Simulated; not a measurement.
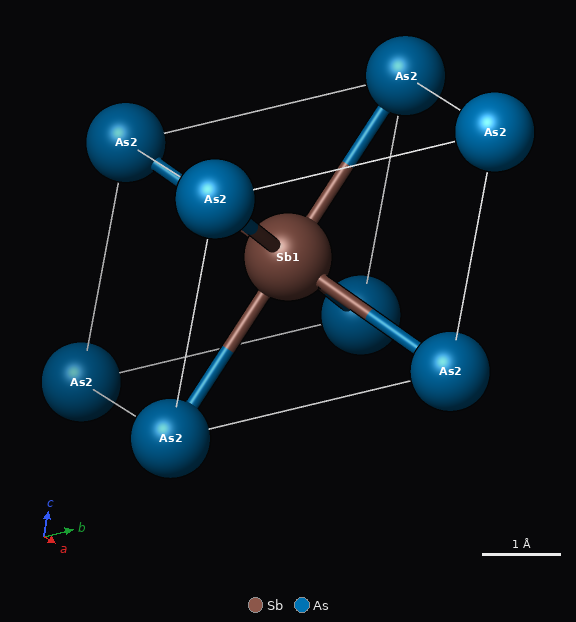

**Figure 1.** The structure as given in the input (ball-and-stick view of the reduced cell, seen slightly off an axis; atoms are numbered from 1 in the order of the input). Near neighbours in the crystal (not all of them lie inside the picture): Sb has 6 As at 2.80 Å; As has 6 Sb at 2.80 Å.

**Single-point calculation of SbAs**

System: SbAs (R-3m, 2 atoms in the cell).
Method: DFT PBEsol, scalar-relativistic, plane waves, PAW, no spin polarisation.

The structure derives from an entry of the Crystallography Open Database. Figures and captions count atoms from 1; the log counts them from 0 in places.

Input
```yaml
crystal:
  lattice:
    - [2.0887160116, 1.2059207515, 3.2274094407]
    - [-1.9391592214, 1.1195690937, 3.1663495977]
    - [-4.3342e-06, -2.2391456946, 3.1663495976]
  atoms:
    - { symbol: Sb, position: [0.5, 0.5, 0.5] }
    - { symbol: As, position: [0.0, 0.0, 0.0] }
basis:
  ecutwfc: 420
kpoints:
  mp_grid: { grid: [14, 14, 14] }
hamiltonian:
  xc: pbesol
scf:
  occupations: { method: gaussian, width: 0.15 }
output:
  forces: true
  stress: true
  eigenvalues: true
  write_density: true
  write_potential: true
  elf: true
  volumetric_format: npy
```

Command:
```bash
dft run input.yaml --threads 1 --pin off --max-ram 2048MiB --backend cpu --events-out ev --progress --plain --runs-dir out
```

Output
```
Engine: dft, x86_64-unknown-linux-gnu
Pseudopotentials: kind: paw
Pseudopotential: Sb, paw, valence charge 15, recommended cutoff 420 eV (normal), Sb.paw
Pseudopotential: As, paw, valence charge 15, recommended cutoff 420 eV (normal), As.paw
Functional definition: PBEsol
  exchange = pbesol_x
  correlation = pbesol_c
Crystal: 2 atoms, lattice volume = 43.631 Å³
Basis set: ecut = 420 eV, 875 PW (Γ), exchange–correlation on 54×54×54 points (8 copies of the dense FFT grid, shifted against one another)
Bands: 19, of which v1, the nominal top of the filled ones, is band 15 counted from 1 (14 counted from 0)
Symmetry: 4 space group operations
Space group: C2/m (ITA 12), of the structure as read, at distance tolerance 3.5e-5 Å
k-points: 744 of 2744
Non-local potential: Sb, projectors of the file, l = 0: 2, l = 1: 2, l = 2: 2, l = 3: 2
Non-local potential: As, projectors of the file, l = 0: 2, l = 1: 2, l = 2: 3, l = 3: 1
PAW form: soft (Blöchl's): semilocal exchange-correlation on the pseudo side does not see the compensation charge
PAW frozen core: Sb, regenerated for the run's functional, and the local potential with it (the file was generated under x = pbe(κ = 0.804, μ = 0.2195149727645171), c = pbe(β = 0.06672455060314922))
PAW frozen core: As, regenerated for the run's functional, and the local potential with it (the file was generated under x = pbe(κ = 0.804, μ = 0.2195149727645171), c = pbe(β = 0.06672455060314922))
PAW one-centre angular grid: Sb, 590 points (default); XC on 64 Gauss nodes
PAW one-centre angular grid: As, 590 points (default); XC on 64 Gauss nodes
Initial density: superposition of atomic densities (neutral atoms: chi_scale 0, normalization atom), corrected by the library's trained network
Initial wavefunctions: pseudopotential atomic-orbital guess
Functional: x = pbesol(κ = 0.804, μ = 0.12345679012345678), c = pbesol(β = 0.046)
SCF iter   1: F=—  HF=-11220.944214 eV  |F-HF|=—  |Δ(HF+E_count)|=         —  Δρ=3.06e-3  dr2=5.87e-3  ethr=1.77e-3  ⟨swp⟩=5.2  Hψ=66262  notcnv=0
preconditioner: auto → Kerker (q_TF=auto, 2.563 Å⁻¹)  [metal: Δε(μ)=0.028 eV  Ē_g=10.074 eV  σ=0.150 eV  W_gap=0.10  n_scr=14 (ndim 8)  ℏωp=17.8 eV  f_vac=0.000  D(μ)=0.86/eV (n_scr^D=2)]
SCF iter   2: F=—  HF=-11220.941707 eV  |F-HF|=—  |Δ(HF+E_count)|=   2.51e-3  Δρ=1.70e-3  dr2=1.41e-3  ethr=1.96e-5  ⟨swp⟩=2.4  Hψ=31534  notcnv=0
SCF iter   3: F=—  HF=-11220.941341 eV  |F-HF|=—  |Δ(HF+E_count)|=   3.65e-4  Δρ=4.68e-4  dr2=1.51e-4  ethr=4.69e-6  ⟨swp⟩=2.0  Hψ=25339  notcnv=0
SCF iter   4: F=—  HF=-11220.941314 eV  |F-HF|=—  |Δ(HF+E_count)|=   2.74e-5  Δρ=1.81e-4  dr2=1.11e-5  ethr=5.02e-7  ⟨swp⟩=2.2  Hψ=18508  notcnv=0
SCF iter   5: F=—  HF=-11220.941317 eV  |F-HF|=—  |Δ(HF+E_count)|=   2.85e-6  Δρ=4.80e-5  dr2=1.26e-6  ethr=3.70e-8  ⟨swp⟩=2.0  Hψ=21530  notcnv=0
SCF iter   6: F=—  HF=-11220.941317 eV  |F-HF|=—  |Δ(HF+E_count)|=   2.31e-7  Δρ=2.62e-5  dr2=1.71e-7  ethr=4.20e-9  ⟨swp⟩=2.1  Hψ=24516  notcnv=0
SCF iter   7: F=-11220.941317 eV  HF=-11220.941317 eV  |F-HF|=4.83e-9  |Δ(HF+E_count)|=   1.08e-7  Δρ=5.53e-6  dr2=1.50e-8  ethr=3.33e-10  ⟨swp⟩=8.8  Hψ=98360  notcnv=0
SCF 1 converged in 7 iterations: F = -11220.941317 eV  dr2 = 1.50e-8
  greatest PAW one-centre occupation: 0.999 electrons in one spin orbital (limit 2), on the As atom at site 1 (counted from 0), in its partial waves of l = 2
```

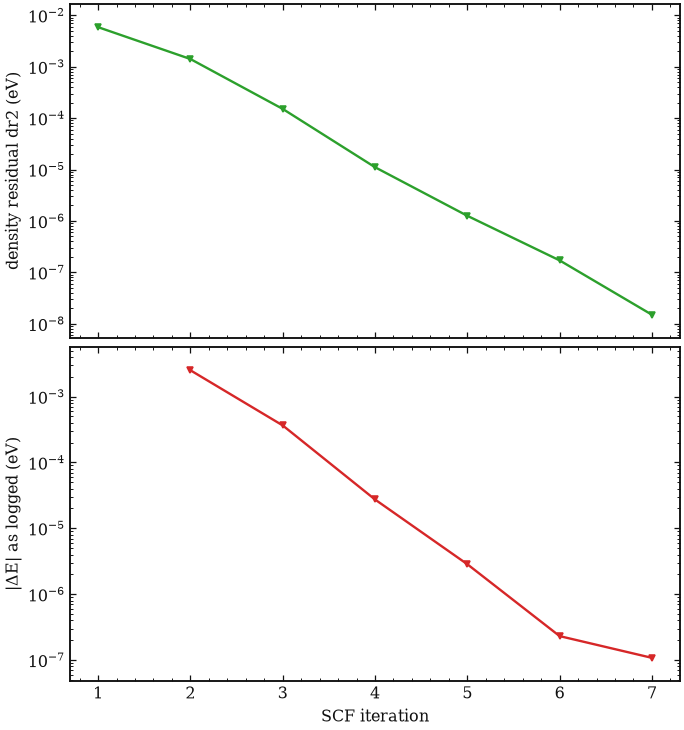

**Figure 2.** Convergence of the self-consistent field: density residual dr2 and size of the energy change against the SCF iteration. The residual falls at every step.

```
SCF converged after 7 iterations
Free energy (F): -11220.941317 eV
Harris-Foulkes:  -11220.941317 eV  (|F-HF|=4.83e-9)
Internal energy: -11220.931646 eV  (E = F + TS)
E sigma→0 (E₀):  -11220.936481 eV
Entropy (-TS):   -0.009671 eV (-4.836 meV/atom)
Fermi energy:    12.734541 eV
--- Per-component energies (eV) ---
  E_band       = -331.356914
  E_kinetic    = 313.943363
  E_local      = -2961.468178  (includes V_loc(G=0)·N_el)
  E_nonlocal   = -303.837058
  E_hartree    = 1530.488931
  E_xc         = -218.313332
  E_vxc        = -178.642255  (∫ρ·V_xc dr)
  E_paw        = -6292.335437  (= ΣΔE_a)
  E_vpaw       = -262.334890  (= ΣTr[D̂ρ^β])
  E_aug_tail   = 0.000005  (compensation charges beyond the density's cutoff)
  E_ewald      = -3290.708227
  E_core_change = 1.298286  (= ΣΔE_core)
  E_smearing   = -0.009671  (= −TS)
  E_closure    = -0.000000  (closes the sum)
  Σ components = -11220.941317   (vs F -11220.941317, Δ=0.00e0)
--- Forces (eV/Å), atoms counted from 1 ---
  atom   1  Sb     0.00000000     0.00000000     0.00000000
  atom   2  As     0.00000000     0.00000000     0.00000000
  max |Σ_I F_I| component: 0.00e0 eV/Å
--- Stress (GPa, compression-positive) ---
        7.832538      -0.514393      -0.363013
       -0.514393       8.426508      -0.209586
       -0.363013      -0.209586       8.576757
  P = ⅓ Tr σ = 8.2786 GPa (82.786 kbar)
--- Band table (eV; the first three rows and the last of 744) ---
  k-point 0: bands = ["-23.1703", "-23.1703", "-23.1678", "-23.1542", "-23.1542", "-16.5768", "-16.5768", "-16.5759", "-16.5710", "-16.5710", "-1.9942", "8.5330", "10.1458", "10.9594", "10.9605", "16.7822", "16.7825", "17.0380", "17.3960"]
  k-point 1: bands = ["-23.1703", "-23.1702", "-23.1677", "-23.1542", "-23.1541", "-16.5773", "-16.5769", "-16.5754", "-16.5709", "-16.5706", "-1.9237", "8.0668", "10.2174", "10.9585", "11.1971", "16.4026", "16.4356", "16.6569", "17.5791"]
  k-point 2: bands = ["-23.1701", "-23.1700", "-23.1675", "-23.1541", "-23.1538", "-16.5788", "-16.5776", "-16.5737", "-16.5708", "-16.5691", "-1.7128", "7.0847", "10.2957", "10.9620", "11.6452", "15.6008", "15.6086", "15.9679", "17.9101"]
  k-point 743: bands = ["-23.1692", "-23.1691", "-23.1660", "-23.1536", "-23.1518", "-16.5878", "-16.5843", "-16.5700", "-16.5636", "-16.5576", "0.8771", "2.0483", "11.2379", "11.5588", "11.9235", "12.4000", "12.6186", "13.5850", "22.0225"]
```

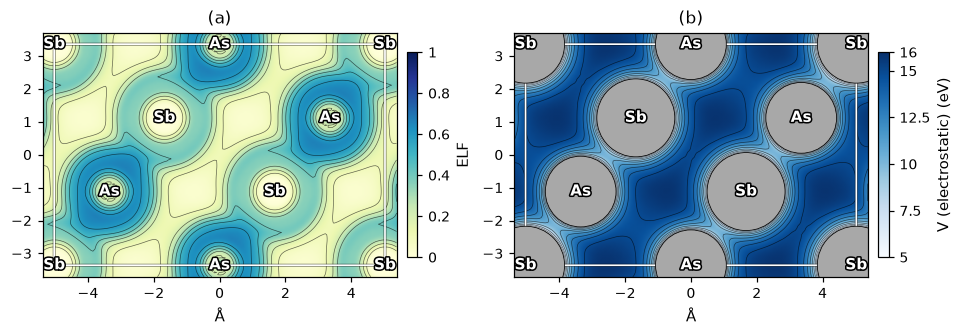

**Figure 3.** (a) electron localisation function; (b) electrostatic potential energy of an electron on the (110) plane of the conventional cell. Grey discs, where drawn, cover atomic cores. Atoms in the plane: Sb and As. Sb–As (2.80 Å): the ELF is about 0.55 at the midpoint. Outside the cores the potential energy rises away from the atoms and is highest about 2.3 Å from the nearest atoms; outside the discs it spans about 10 eV, and its zero is arbitrary. Core electrons are frozen (PAW), so the fields are smoothed inside the atomic spheres.

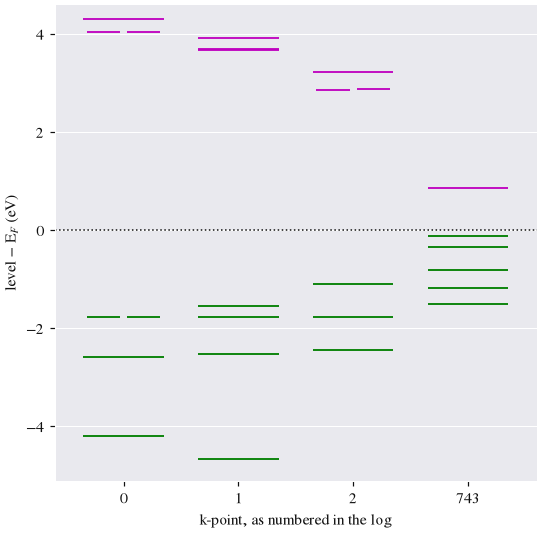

**Figure 4.** Kohn–Sham levels near the Fermi level (dotted) at the few k-points that the log prints; levels within 0.02 eV of each other stand side by side. The system is metallic on the full mesh.

Results in brief

- outcome: converged
- space group (tolerance 0.01 Å): R-3m (166)
- electrons treated: 30
- free energy: −11220.9413 eV
- Fermi energy: 12.735 eV
- gap on the k-point mesh: none (metallic)
- pressure: 8.28 GPa
- largest force (length of the vector): under 0.001 eV/Å
- hardware: 1 thread of Intel Xeon (Granite Rapids), 32 GiB of memory available, shared host
- wall time: 20 s
- peak memory: 0.74 GiB

The cell is under a pressure of 8.3 GPa at this level, so it is not at its equilibrium volume.
